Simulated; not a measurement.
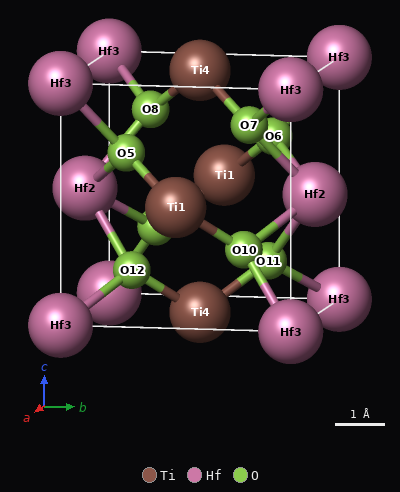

Figure 1. The structure (ball-and-stick view of the cell of the calculation, seen slightly off an axis; atoms are numbered from 1 in the order of the input). An atom can appear more than once, as a periodic image. Near neighbours in the periodic cell (some may lie outside the picture): Ti has 4 O at 1.86 Å; Hf has 8 O at 2.19 Å; O has 2 Hf at 2.19 Å and 1 Ti at 1.86 Å.

## Single-point calculation, with input and output: HfTiO4

System: HfTiO4 (P4/nbm, 12 atoms in the cell).
Method: DFT r2SCAN, scalar-relativistic, plane waves, PAW, no spin polarisation.

The structure derives from a Materials Project entry. It belongs to a series of runs on one base structure; here: band edges sought over the zone. Figures and captions count atoms from 1; the log counts them from 0 in places.

The input
```yaml
crystal:
  lattice:
    - [3.5805437791, -3.5805437791, 0.0]
    - [3.4423581287, 3.4423581287, 0.0]
    - [0.0, 0.0, 5.0631156478]
  atoms:
    - { symbol: Ti, position: [0.0, 0.5, 0.5] }
    - { symbol: Hf, position: [0.5, 0.0, 0.5] }
    - { symbol: Hf, position: [0.0, 0.0, 0.0] }
    - { symbol: Ti, position: [0.5, 0.5, 0.0] }
    - { symbol: O, position: [0.8064135763, 0.2444937649, 0.6936475804] }
    - { symbol: O, position: [0.1935864237, 0.7555062351, 0.6936475804] }
    - { symbol: O, position: [0.6935864237, 0.7555062351, 0.8063524196] }
    - { symbol: O, position: [0.3064135763, 0.2444937649, 0.8063524196] }
    - { symbol: O, position: [0.1935864237, 0.2444937649, 0.3063524196] }
    - { symbol: O, position: [0.8064135763, 0.7555062351, 0.3063524196] }
    - { symbol: O, position: [0.3064135763, 0.7555062351, 0.1936475804] }
    - { symbol: O, position: [0.6935864237, 0.2444937649, 0.1936475804] }
basis:
  ecutwfc: 500
kpoints:
  mp_grid: { grid: [6, 6, 6] }
  band_path: { path: [VBM, CBM], npoints: 2 }
hamiltonian:
  xc: r2scan
scf:
  occupations: { method: gaussian, width: 0.02 }
output:
  forces: true
  stress: true
  eigenvalues: true
checkpoint:
  read: start.run
  write: ck
  compress: false
  write_wavefunctions: false
  write_every: 100000
```

Hardware: 2 threads of Intel Xeon (Sapphire Rapids), 16 GiB of memory available, shared host.

Command:
```bash
dft run input.yaml --threads 2 --pin off --max-ram 5120MiB --backend cpu --events-out ev --progress --plain --runs-dir out
```

What the program printed
```
Engine: dft, x86_64-unknown-linux-gnu
Pseudopotentials: kind: paw
Pseudopotential: Ti, paw, valence charge 12, recommended cutoff 500 eV (meta_gga), Ti.paw
Pseudopotential: Hf, paw, valence charge 26, recommended cutoff 500 eV (meta_gga), Hf.paw
Pseudopotential: O, paw, valence charge 6, recommended cutoff 500 eV (meta_gga), O.paw
Functional definition: r2SCAN
  parameter k0 = 0.174
  parameter k1 = 0.065
  parameter a1 = 4.9479
  exchange = r2scan_x(k0 = k0, k1 = k1, a1 = a1)
  correlation = r2scan_c
Crystal: 12 atoms, lattice volume = 124.811 Å³
Basis set: ecut = 500 eV, 3157 PW (Γ), exchange–correlation on 160×144×160 points (64 copies of the dense FFT grid, shifted against one another)
Bands: 75, of which v1, the nominal top of the filled ones, is band 62 counted from 1 (61 counted from 0)
Symmetry: 8 space group operations
Space group: Pban (ITA 50), of the structure as read, at distance tolerance 5.0e-5 Å
k-points: 64 of 216
Non-local potential: Ti, projectors of the file, l = 0: 3, l = 1: 2, l = 2: 3, l = 3: 1
Non-local potential: Hf, projectors of the file, l = 0: 3, l = 1: 2, l = 2: 2, l = 3: 3
Non-local potential: O, projectors of the file, l = 0: 2, l = 1: 2, l = 2: 1
PAW form: soft (Blöchl's): semilocal exchange-correlation on the pseudo side does not see the compensation charge
PAW frozen core: Ti, regenerated for the run's functional (the file was generated under x = pbe(κ = 0.804, μ = 0.2195149727645171), c = pbe(β = 0.06672455060314922))
PAW frozen core: Hf, regenerated for the run's functional (the file was generated under x = pbe(κ = 0.804, μ = 0.2195149727645171), c = pbe(β = 0.06672455060314922))
PAW frozen core: O, regenerated for the run's functional (the file was generated under x = pbe(κ = 0.804, μ = 0.2195149727645171), c = pbe(β = 0.06672455060314922))
PAW one-centre angular grid: Ti, 590 points (default); XC on 160 Gauss nodes
PAW one-centre angular grid: Hf, 974 points (default); XC on 160 Gauss nodes
PAW one-centre angular grid: O, 302 points (default); XC on 160 Gauss nodes
Initial density: read from a saved state, or passed on in memory by an earlier SCF of this step, an earlier step, the calling program or the single point that the run made first
Initial wavefunctions: pseudopotential atomic-orbital guess
Functional: x = r2scan, c = r2scan; τ floored in thin density (d = 2e-4 eV/Å³)
iter 1 solved again at ethr=3.94e-8 eV; its pass at ethr=3.10e-3 eV (dr2=4.89e-5 eV) is discarded
SCF iter   1: F=—  HF=-41045.066996 eV  |F-HF|=—  |Δ(HF+E_count)|=         —  Δρ=7.85e-7  dr2=5.18e-10  dr2_τ=8.81e-11  ethr=3.94e-8  ⟨swp⟩=3.6  Hψ=30130  notcnv=0
eigensolver tolerance schedule: the retry pair's looser diagonalisation over-reported the residual by 94437.91 of it (diagonalisation noise at an unbounded share of the residual, at the tolerance the schedule requests for it); recorded, not acted on — ethr = c·dr2/N_el stays at c = 1.0e-1
preconditioner: auto → Resta (q_TF=auto, 2.725 Å⁻¹)  ε∞=5.0  [insulator: Δε(μ)=3.444 eV  Ē_g=17.865 eV  σ=0.020 eV  W_gap=1.00  n_scr=32 (ndim 8)  ℏωp=35.8 eV  f_vac=0.038  D(μ)=0.00/eV (n_scr^D=0)  ε∞_Penn≈5.0]
SCF iter   2: F=-41045.066996 eV  HF=-41045.066996 eV  |F-HF|=5.82e-11  |Δ(HF+E_count)|=   4.51e-8  Δρ=5.86e-7  dr2=2.94e-10  dr2_τ=4.90e-11  ethr=1.00e-12  ⟨swp⟩=5.9  Hψ=17948  notcnv=0
SCF 1 converged in 2 iterations: F = -41045.066996 eV  dr2 = 2.94e-10
  greatest PAW one-centre occupation: 0.999 electrons in one spin orbital (limit 2), on the Ti atom at site 3 (counted from 0), in its partial waves of l = 0
NSCF: frozen V_eff on 64 k-points
NSCF: frozen V_eff on 64 k-points
NSCF: frozen V_eff on 64 k-points
NSCF: frozen V_eff on 64 k-points
NSCF: frozen V_eff on 64 k-points
NSCF: frozen V_eff on 6 k-points
NSCF: frozen V_eff on 23 k-points
NSCF: frozen V_eff on 29 k-points
NSCF: frozen V_eff on 13 k-points
NSCF: frozen V_eff on 22 k-points
NSCF: frozen V_eff on 22 k-points
NSCF: frozen V_eff on 3 k-points
SCF converged after 2 iterations
Free energy (F): -41045.066996 eV
Harris-Foulkes:  -41045.066996 eV  (|F-HF|=5.82e-11)
Internal energy: -41045.066996 eV  (E = F + TS)
E sigma→0 (E₀):  -41045.066996 eV
Fermi energy:    14.141739 eV
--- Per-component energies (eV) ---
  E_band       = -412.074077
  E_kinetic    = 2803.587657
  E_local      = -15263.083138  (includes V_loc(G=0)·N_el)
  E_nonlocal   = -2110.700300
  E_hartree    = 6780.214045
  E_xc         = -1345.288680
  E_vxc        = -1704.249272  (∫ρ·V_xc dr)
  E_paw        = -17291.211496  (= ΣΔE_a)
  E_vpaw       = 2201.179261  (= ΣTr[D̂ρ^β])
  E_aug_tail   = 0.008383  (compensation charges beyond the density's cutoff)
  E_vtau       = 100.755983  (kinetic-family band-sum trace: ∫τ·v_τ [+ j·A + Jᵃ·Aᵃ] dr)
  E_ewald      = -14618.474069
  E_core_change = -0.119398  (= ΣΔE_core)
  E_smearing   = -0.000000  (= −TS)
  E_closure    = 0.000000  (closes the sum)
  Σ components = -41045.066996   (vs F -41045.066996, Δ=0.00e0)
--- Forces (eV/Å), atoms counted from 1 ---
  atom   1  Ti     0.00000000    -0.00000000     0.00000000
  atom   2  Hf     0.00000000     0.00000000     0.00000000
  atom   3  Hf     0.00000000     0.00000000    -0.00000000
  atom   4  Ti     0.00000000     0.00000000     0.00000000
  atom   5  O     -0.00060392     0.00043175     0.00049322
  atom   6  O      0.00060392    -0.00043175     0.00049322
  atom   7  O      0.00060392    -0.00043175    -0.00049322
  atom   8  O     -0.00060392     0.00043175    -0.00049322
  atom   9  O      0.00043175    -0.00060392    -0.00049322
  atom  10  O     -0.00043175     0.00060392    -0.00049322
  atom  11  O     -0.00043175     0.00060392     0.00049322
  atom  12  O      0.00043175    -0.00060392     0.00049322
  max |Σ_I F_I| component: 2.28e-18 eV/Å
--- Stress (GPa, compression-positive) ---
        0.008536      -0.009939       0.000000
       -0.009939       0.008536      -0.000000
        0.000000      -0.000000       0.031069
  P = ⅓ Tr σ = 0.0160 GPa (0.160 kbar)
--- Band table (eV; the first three rows and the last of 64) ---
  k-point 0: bands = ["-49.7547", "-49.7447", "-45.9997", "-45.9928", "-21.3139", "-21.3139", "-21.2400", "-21.2399", "-21.2361", "-21.1958", "-17.8942", "-17.8901", "-17.8900", "-17.7908", "-17.6452", "-17.6451", "-6.8152", "-5.0366", "-5.0364", "-5.0281", "-4.9678", "-4.9672", "-4.8446", "-4.5200", "1.8667", "1.8754", "1.8771", "1.8771", "1.8802", "1.8802", "1.8856", "1.8976", "1.9102", "1.9245", "1.9245", "1.9280", "1.9280", "1.9388", "6.7052", "6.7208", "7.3926", "7.6103", "7.6108", "7.7106", "9.0889", "9.0894", "9.1908", "9.2469", "9.2477", "9.6980", "10.5970", "10.5975", "10.6562", "10.9214", "11.0396", "11.0407", "11.2833", "11.4234", "11.4236", "12.3142", "12.4050", "12.4052", "15.9072", "16.2018", "16.2082", "16.8378", "17.4731", "17.5322", "17.9462", "17.9615", "18.2470", "18.2477", "18.3571", "18.3588", "19.4990"]
  k-point 1: bands = ["-49.7540", "-49.7453", "-45.9993", "-45.9933", "-21.3089", "-21.3087", "-21.2449", "-21.2447", "-21.2329", "-21.1980", "-17.8899", "-17.8762", "-17.8724", "-17.7987", "-17.6644", "-17.6619", "-6.7046", "-5.1152", "-5.0300", "-5.0171", "-4.9999", "-4.9720", "-4.8566", "-4.5451", "1.8676", "1.8762", "1.8766", "1.8784", "1.8787", "1.8798", "1.8850", "1.8985", "1.9106", "1.9167", "1.9251", "1.9275", "1.9276", "1.9409", "6.7983", "6.8566", "7.3522", "7.6648", "7.7650", "8.0783", "8.7708", "9.1090", "9.1116", "9.1252", "9.2074", "9.6544", "10.2957", "10.7362", "10.8065", "10.8676", "10.9057", "11.0319", "11.0886", "11.4485", "11.6241", "12.1624", "12.3089", "12.4141", "15.9718", "16.2115", "16.2655", "16.8411", "17.4320", "17.4731", "17.8061", "17.8899", "18.2608", "18.3526", "18.4773", "18.5118", "19.4138"]
  k-point 2: bands = ["-49.7522", "-49.7472", "-45.9980", "-45.9946", "-21.2955", "-21.2947", "-21.2586", "-21.2577", "-21.2247", "-21.2045", "-17.8728", "-17.8367", "-17.8283", "-17.8198", "-17.7147", "-17.7071", "-6.3962", "-5.4881", "-5.0167", "-4.9837", "-4.9828", "-4.9000", "-4.8897", "-4.6318", "1.8700", "1.8752", "1.8754", "1.8771", "1.8789", "1.8818", "1.8856", "1.9019", "1.9049", "1.9099", "1.9262", "1.9267", "1.9277", "1.9382", "6.9901", "7.2392", "7.8139", "7.8701", "7.8979", "8.0841", "8.3696", "8.8079", "8.8272", "9.2249", "9.5371", "9.8765", "9.8913", "10.1980", "10.4952", "10.6835", "10.8289", "11.1377", "11.2492", "11.4611", "11.7516", "11.7528", "12.3328", "12.4194", "16.0886", "16.2050", "16.4065", "16.7479", "17.3549", "17.3650", "17.9010", "17.9141", "18.2892", "18.3413", "18.6089", "18.6330", "19.3557"]
  k-point 63: bands = ["-49.7496", "-49.7496", "-45.9963", "-45.9963", "-21.3185", "-21.3185", "-21.2353", "-21.2353", "-21.2197", "-21.2197", "-17.9072", "-17.9072", "-17.8453", "-17.8453", "-17.6293", "-17.6293", "-5.5790", "-5.5790", "-5.5695", "-5.5695", "-4.8521", "-4.8521", "-4.7535", "-4.7535", "1.8665", "1.8665", "1.8802", "1.8802", "1.8831", "1.8831", "1.9004", "1.9004", "1.9085", "1.9085", "1.9102", "1.9102", "1.9294", "1.9294", "8.1826", "8.1826", "8.2121", "8.2121", "8.4056", "8.4056", "8.6275", "8.6275", "9.1140", "9.1140", "9.5985", "9.5985", "10.0679", "10.0679", "10.2145", "10.2145", "10.7572", "10.7572", "10.8726", "10.8726", "11.4290", "11.4290", "11.7875", "11.7875", "15.9816", "15.9816", "16.3551", "16.3551", "17.1217", "17.1217", "17.6306", "17.6306", "17.9083", "17.9083", "18.4015", "18.4015", "19.7746"]
```

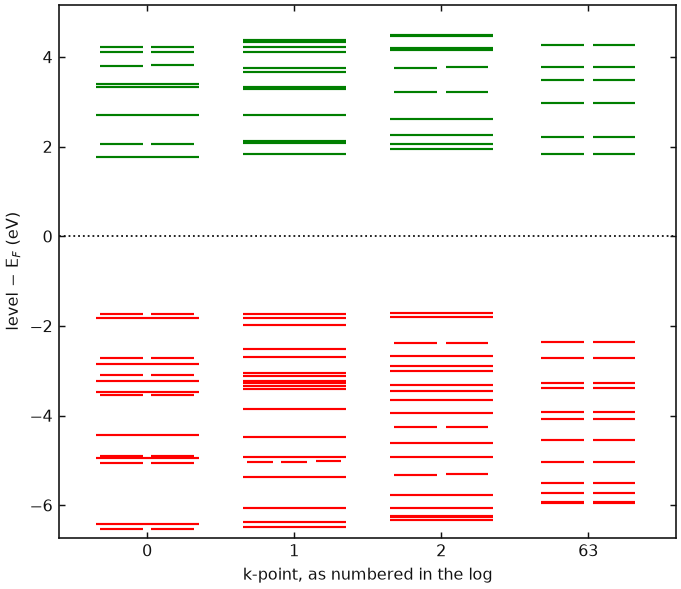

Figure 2. Kohn–Sham levels near the Fermi level (dotted) at the few k-points that the log prints; levels within 0.02 eV of each other stand side by side. Among these points the highest filled and lowest empty levels are 3.49 eV apart; the gap on the full mesh, 3.44 eV, has an edge at a point that isn't printed.

Summary

| quantity | value |
| --- | --- |
| outcome | converged |
| space group (tolerance 0.01 Å) | P4/nbm (125) |
| electrons treated | 124 |
| free energy | −41045.0670 eV |
| Fermi energy | 14.142 eV |
| gap on the k-point mesh | 3.44 eV |
| gap on the band path | 3.44 eV |
| pressure | 0.02 GPa |
| largest force (length of the vector) | 0.001 eV/Å |
| wall time | 79 s (CPU time 2.6 min) |
| peak memory | 1.1 GiB |

Remarks

Spin–orbit coupling is left out, which matters for Hf.
